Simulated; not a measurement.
## Al18CuP18 (charge +1): geometry relaxation (part 1 of 3)

Al18CuP18 (defect cell, 37 atoms in the cell, total charge +1), computed with DFT PBE, scalar-relativistic, plane waves, PAW, spin-polarised.

The structure derives from a Materials Project entry. It belongs to a series of runs on one base structure; here: Cu interstitial, charge +1, atoms relaxed at the host's cell, started again with a moment of 2 μB.

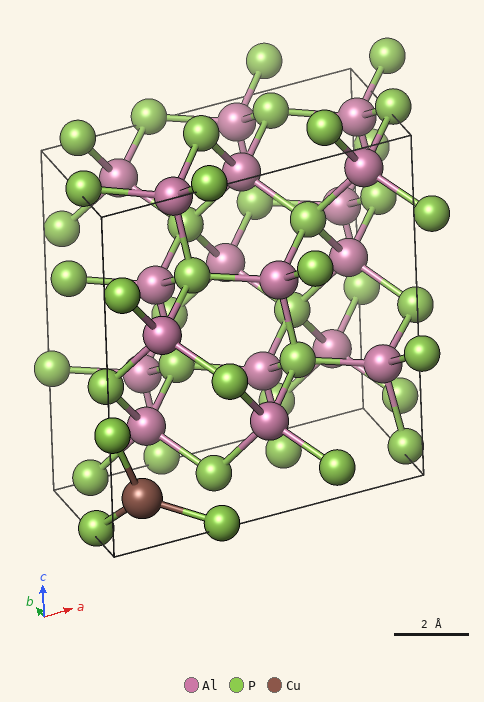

The starting structure (ball-and-stick view of the cell of the calculation, seen slightly off an axis; bonded neighbours outside the cell are drawn too). An atom can appear more than once, as a periodic image.

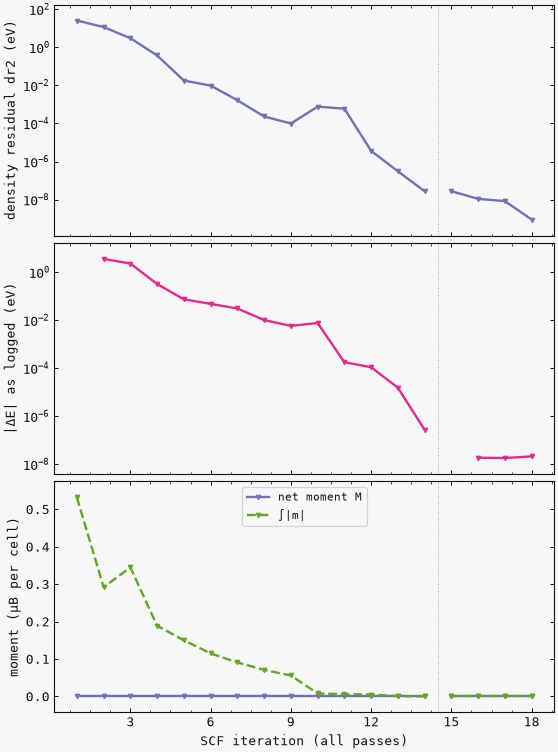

Convergence of the self-consistent field: density residual dr2, size of the energy change and magnetic moment against the SCF iteration. The dotted lines part the SCF passes of the relaxation: geometry steps, rejected trials and re-solves on a re-selected basis. The passes take 14 and 4 iterations. The net moment stays at 0.0 μB per cell, and ∫|m| falls to zero.

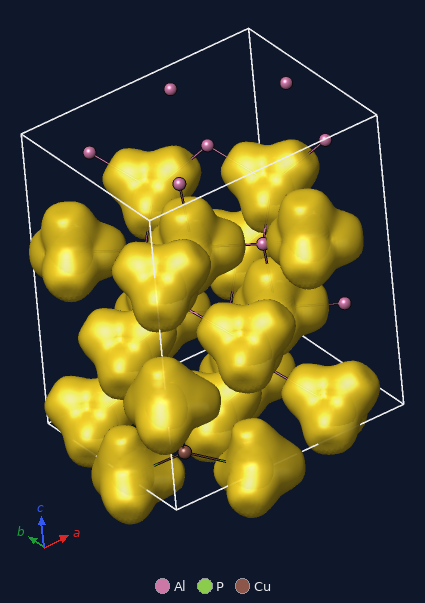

Isosurface of the ELF at 0.7 (yellow), seen slightly off an axis. Core shells and regions of very low density are left out. Sticks mark near contacts. The outline is the calculation cell. Along the contacts the grid gives the following. Cu–P (2.29 Å): the ELF is about 0.45 at the midpoint. Al–P (2.34 Å): the ELF peaks at about 0.95 between the atoms, as expected for localised, shared-pair bonding. Core electrons are frozen (PAW), so the fields are smoothed inside the atomic spheres.

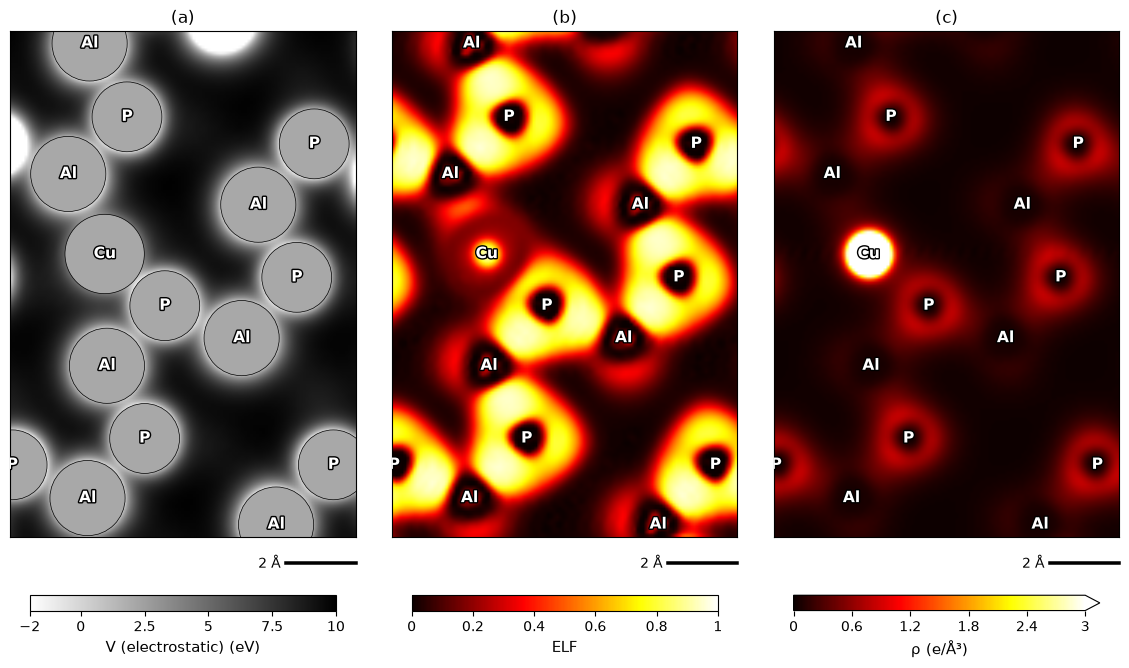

(a) electrostatic potential energy of an electron; (b) electron localisation function; (c) valence pseudo-density on the (011̄) plane of the calculation cell. Grey discs, where drawn, cover atomic cores. Cu–P (2.29 Å): ρ is about 0.51 e/Å³ halfway; the ELF is about 0.45 at the midpoint. Al–P (2.37 Å): the density is about 0.52 e/Å³ at the midpoint; the ELF peaks at about 0.95 between the atoms (localised, shared-pair bonding). Away from the nuclei the density in this plane falls to 0.01 e/Å³ at its lowest. The strong features right at Cu lie inside the PAW spheres (semicore, d or f shells) and say nothing about bonding. Outside the cores the potential energy rises away from the atoms and is highest about 2.3 Å from the nearest atoms; outside the discs it spans about 11 eV, and its zero is arbitrary.

The input that produced these results follows, with the program's output.

### Input file
```yaml
crystal:
  lattice:
    - [5.8314336284, -3.366779775, 6.3808424444]
    - [-1.0e-10, 6.7335595502, 6.3808424444]
    - [-5.8314336283, -3.3667797751, 6.3808424444]
  atoms:
    - { symbol: Al, position: [0.2215936942, 0.2224228301, 0.5554513424] }
    - { symbol: Al, position: [0.8887493023, 0.5575841861, 0.5577109802] }
    - { symbol: Al, position: [0.5544963942, 0.2224257254, 0.2225539301] }
    - { symbol: Al, position: [0.8867892781, 0.2245408248, 0.8877339637] }
    - { symbol: Al, position: [0.2215926332, 0.5553274395, 0.2225534742] }
    - { symbol: Al, position: [0.5567538307, 0.8895782339, 0.5577125761] }
    - { symbol: Al, position: [0.8867733421, 0.8876165011, 0.224667587] }
    - { symbol: Al, position: [0.5567541159, 0.5575813733, 0.889704999] }
    - { symbol: Al, position: [0.223706877, 0.8876082112, 0.8877419537] }
    - { symbol: Al, position: [0.6117637743, 0.2793816909, 0.6127022572] }
    - { symbol: Al, position: [0.2785511921, 0.6125794721, 0.6127242556] }
    - { symbol: Al, position: [0.9360268069, 0.2863474459, 0.2864858787] }
    - { symbol: Al, position: [0.2855218382, 0.2863593847, 0.9369768136] }
    - { symbol: Al, position: [0.6117441582, 0.6125927506, 0.2795120794] }
    - { symbol: Al, position: [0.9442527375, 0.9450699492, 0.6198266278] }
    - { symbol: Al, position: [0.2855240601, 0.9368544726, 0.2864835145] }
    - { symbol: Al, position: [0.9442345233, 0.6197022783, 0.9452190159] }
    - { symbol: Al, position: [0.6188597586, 0.9450862916, 0.9452079197] }
    - { symbol: P, position: [0.3480534521, 0.3488657161, 0.6764981502] }
    - { symbol: P, position: [0.0148964074, 0.6817012198, 0.6818478401] }
    - { symbol: P, position: [0.6755485256, 0.3488830968, 0.3489892175] }
    - { symbol: P, position: [0.0116925068, 0.3522626519, 0.012638166] }
    - { symbol: P, position: [0.3480316574, 0.6763763953, 0.3490102256] }
    - { symbol: P, position: [0.6808816043, 0.0157287032, 0.6818348484] }
    - { symbol: P, position: [0.0116823081, 0.0125150311, 0.3523902819] }
    - { symbol: P, position: [0.6808670305, 0.6817154196, 0.0158622474] }
    - { symbol: P, position: [0.3514228272, 0.0125150894, 0.0126414526] }
    - { symbol: P, position: [0.7356206221, 0.4052102206, 0.736573667] }
    - { symbol: P, position: [0.404380851, 0.7364487646, 0.7365793828] }
    - { symbol: P, position: [0.0690354473, 0.4050731763, 0.405197712] }
    - { symbol: P, position: [0.4042393087, 0.4050719317, 0.0699963597] }
    - { symbol: P, position: [0.7356155082, 0.7364498384, 0.4053384172] }
    - { symbol: P, position: [0.070582696, 0.0714042857, 0.7385454736] }
    - { symbol: P, position: [0.4042439336, 0.0698655811, 0.4051979695] }
    - { symbol: P, position: [0.0705732813, 0.7384216816, 0.0715431199] }
    - { symbol: P, position: [0.7375899236, 0.0714160615, 0.071531578] }
    - { symbol: Cu, position: [0.1191203536, 0.1199386816, 0.1200752073], spin: 2.0 }
  host:
    lattice:
      - [3.8876224189, 0.0, 0.0]
      - [-1.9438112095, 3.3667797751, 0.0]
      - [0.0, 0.0, 6.3808424444]
    atoms:
      - { symbol: Al, position: [0.3333333333, 0.6666666667, 4.68392e-05] }
      - { symbol: Al, position: [0.6666666667, 0.3333333333, 0.5000468392] }
      - { symbol: P, position: [0.3333333333, 0.6666666667, 0.3749531608] }
      - { symbol: P, position: [0.6666666667, 0.3333333333, 0.8749531608] }
total_charge: 1
basis:
  ecutwfc: 420
  xc_grid: 2
kpoints:
  mp_grid: { grid: [2, 2, 2], shift: [0.5, 0.5, 0.5] }
hamiltonian:
  xc: pbe
scf:
  occupations: { method: gaussian, width: 0.01 }
output:
  forces: true
  stress: false
  eigenvalues: true
  populations: true
  charged_corrections:
    defect_position: [0.14285714, 0.14285714, 0.14285714]
    epsilon: [[10.2174, 0.0, 0.0], [0.0, 10.2174, 0.0], [0.0, 0.0, 10.9919]]
  write_density: true
  write_potential: true
  elf: true
  volumetric_format: npy
magnetization:
  spin_polarized: true
relax:
  adjacent_minimum: "off"
  f_tol: 0.025
  max_steps: 45
```

Launched with:
```bash
dft run input.yaml --threads 4 --pin off --max-ram 10240MiB --backend cpu --events-out ev --progress --plain --runs-dir out
```

### The program's output
```
Warning: at least one further symmetry operation maps every atom of the structure, as the run holds it, onto an atom to within 1.86e-5 (fractional), and is not used: to satisfy it, and what else the atoms miss by up to 2.00e-5, twice crystal.symmetry.tolerance (1.0e-5), an atom would have to move by the tolerance or more, and atoms are only ever moved by less. The run uses 1 unitary operations. The run imposes no operation that its atoms and lattice do not hold. Figures that only the operations left out would make equal are not made equal, and some can differ by far more than the structure misses those operations by: interpolated phonon frequencies and what the tetrahedron methods give by atom among them (crystal.symmetry.tolerance lists what is known). If the more symmetric structure is meant (of a frozen-density pass: in the run whose state it reads), write the positions to more decimals or symmetrise them, or raise the tolerance above 1.03e-5 and check the number of symmetry operations that the run reports. If the atoms are displaced on purpose, the operation is rightly left out
Engine: dft, aarch64-unknown-linux-gnu
Pseudopotentials: kind: paw
Pseudopotential: Al, paw, valence charge 3, recommended cutoff 420 eV (normal), Al.paw
Pseudopotential: P, paw, valence charge 5, recommended cutoff 420 eV (normal), P.paw
Pseudopotential: Cu, paw, valence charge 19, recommended cutoff 420 eV (normal), Cu.paw
Functional definition: PBE
  parameter kappa = 0.804
  parameter beta = 0.06672455060314922
  exchange = pbe_x(kappa = kappa, mu = beta*pi^2/3)
  correlation = pbe_c(beta = beta)
Crystal: 37 atoms, lattice volume = 751.656 Å³
Basis set: ecut = 420 eV, 14733 PW (Γ), exchange–correlation on 128×128×128 points (8 copies of the dense FFT grid, shifted against one another)
Bands: 119, of which v1, the nominal top of the filled ones, is band 81 counted from 1 (80 counted from 0)
Symmetry: 1 space group operations
Space group: P1 (ITA 1), of the structure as read, at distance tolerance 9.1e-5 Å
Magnetic group: BNS 1.1 (UNI 1), of the structure as read, at distance tolerance 9.1e-5 Å
k-points: 4 of 8 (time reversal used)
Non-local potential: Al, projectors of the file, l = 0: 2, l = 1: 2, l = 2: 1
Non-local potential: P, projectors of the file, l = 0: 2, l = 1: 2, l = 2: 2
Non-local potential: Cu, projectors of the file, l = 0: 3, l = 1: 2, l = 2: 3, l = 3: 1
PAW form: soft (Blöchl's): semilocal exchange-correlation on the pseudo side does not see the compensation charge
PAW one-centre angular grid: Al, 110 points (default); XC on 64 Gauss nodes
PAW one-centre angular grid: P, 110 points (default); XC on 64 Gauss nodes
PAW one-centre angular grid: Cu, 590 points (default); XC on 64 Gauss nodes
Initial density: superposition of atomic densities (chi_scale 0.1, normalization cell)
Starting moments: Σ|m| = 2 μB on 1 of 37 sites
Initial wavefunctions: pseudopotential atomic-orbital guess
Functional: x = pbe(κ = 0.804, μ = 0.2195149727645171), c = pbe(β = 0.06672455060314922)
```

Time and hardware: the PBE relaxation behind this (37 atoms in its input) needed 85 s (wall time) on 4 threads of Arm Neoverse V2, with a peak memory of 2.1 GiB. The machine was shared, and the program was a development build.
